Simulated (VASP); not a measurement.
# Electronic density of states of BaTiO₃

BaTiO₃ (space group R3m, No. 160); a = 5.674 Å and c = 6.986 Å. Computed with AM05 in VASP (8 × 8 × 8 k-points). The curves are smoothed (Gaussian, σ = 0.1 eV). Projections count the spheres around the atoms, so they don't add up to the total; percentages are shares of the projected part. Zero is the top of the valence band.

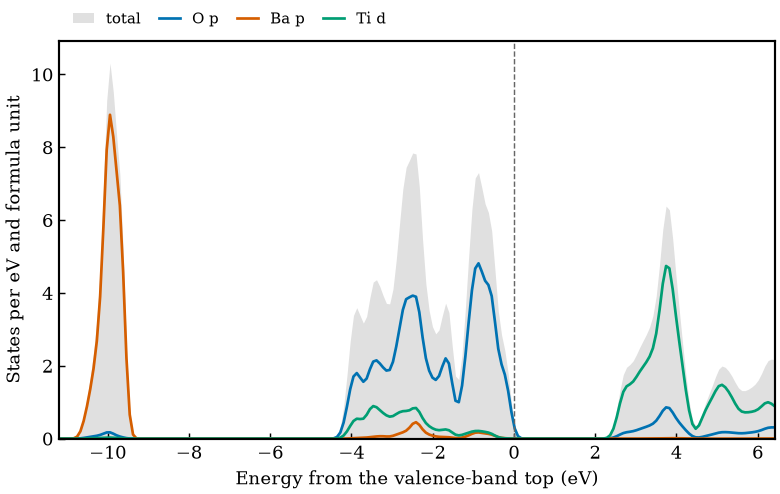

The uppermost 1 eV of the filled states is almost purely O p (91 %). A gap of 2.4 eV follows; the lowest empty states (up to 1.5 eV above the edge) are mostly Ti d (84 %) with O p (14 %). The filled states in the plot form two groups, 5.3 eV from each other: 18 electrons per formula unit between −4.3 and 0.0 eV (O p leads) and 6 electrons per formula unit between −10.6 and −9.5 eV (Ba p leads). The highest peak of filled states in the plot, at about −9.9 eV, is almost purely Ba p (95 %).

AM05 as a rule gives too small a gap.

Measured cost: 27 s on 4 MPI ranks of AMD EPYC 9R14 (Zen 4), shared host (VASP, SCF and DOS, AM05, BaTiO3, 5 atoms, k-mesh 8×8×8, cutoff 520 eV).
